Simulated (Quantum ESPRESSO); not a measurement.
# Electron bands of ZrO₂

ZrO₂, trigonal, space group R3̄m (No. 166); a = 3.687 Å and c = 8.645 Å. The bands below were taken from a PBE calculation by Quantum ESPRESSO (a plane-wave cutoff of 816 eV and 6 × 6 × 6 k-points). Dots are the computed points. Zero is the top of the valence band.

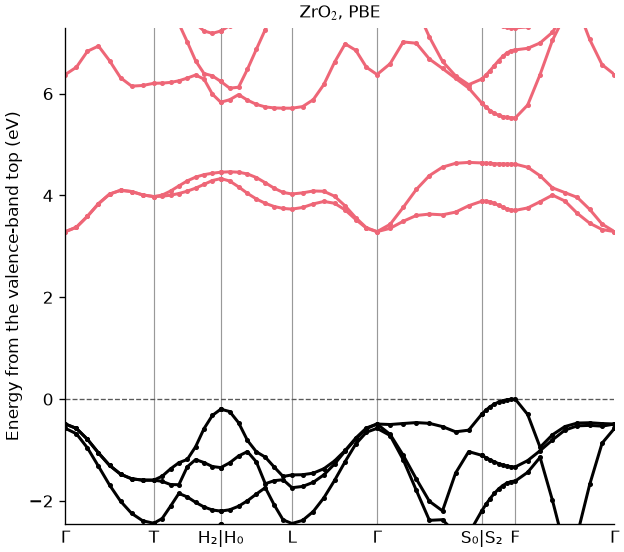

**Where on the path does the valence band peak?** At F.

**Where is the bottom of the conduction band?** At Γ.

**Is the gap on this path direct, and how large is it?** Indirect, 3.29 eV; the smallest vertical gap is 3.71 eV.

Gaps from PBE tend to fall short of measured ones, often by a third or more. ZrO₂ normally takes another structure (P2₁/c).

Run time: 7.4 s on 4 MPI ranks of Intel Xeon Platinum 8259CL at 2.50GHz (Skylake/Cascade Lake), shared host (Quantum ESPRESSO's pw.x, bands at fixed density, PBE, ZrO2, 3 atoms, cutoff 60 Ry). The earlier runs whose files it reads are not counted.

[This study's Quantum ESPRESSO runs used version 7.5.]
